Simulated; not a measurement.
# Be(110): what the surface adds to the bands

A film of Be (space group P6₃/mmc) with (110) faces, 14 atomic planes thick (a = 3.584 Å and b = 3.958 Å in the plane). The left map weighs each state by its share in the outer layers of one face and the vacuum above them, the right one by its share in a slice in the middle. Computed with PBEsol (a plane-wave cutoff of 420 eV and 10 × 10 × 1 k-points). Zero is the Fermi level.

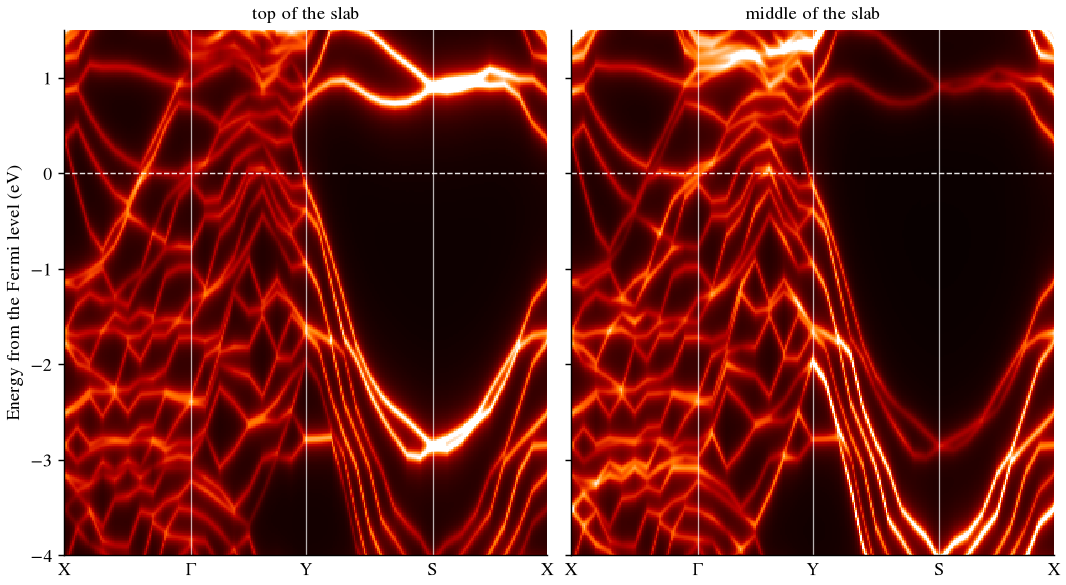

Of the levels at the labelled points, these lie mostly in the outer regions and hardly in the middle one:

| point | energy (eV) | weight in the two outer regions (%) | weight in the middle region (%) |
| --- | --- | --- | --- |
| S | 0.90 | 88 | 5 |
| S | −2.86 | 81 | 9 |

A surface state looks like this in a slab calculation. With only 14 planes, though, a film level with a node in the middle can look much the same. For comparison, half of all levels shown have more than 48 % of their weight in the outer regions and more than 32 % in the middle one. In a film of 14 planes other surface states can reach the middle too and so miss this list.

Bulk bands come out as bundles of lines, one for each standing wave across the film, where a thick crystal would show a filled area. For this picture levels are drawn 100 meV wide (full width at half height), and joined by number between the computed points, so a crossing can look like a narrow gap; bright means much weight. Each panel has its own colour scale. Spin–orbit coupling is left out.

The run (SCF, states at listed k-points, fields at the nuclei and DOS, PBEsol, Be, 28 atoms, k-mesh 10×10×1, cutoff 420 eV) took 40 s on 4 threads of Arm Neoverse V2, shared host.
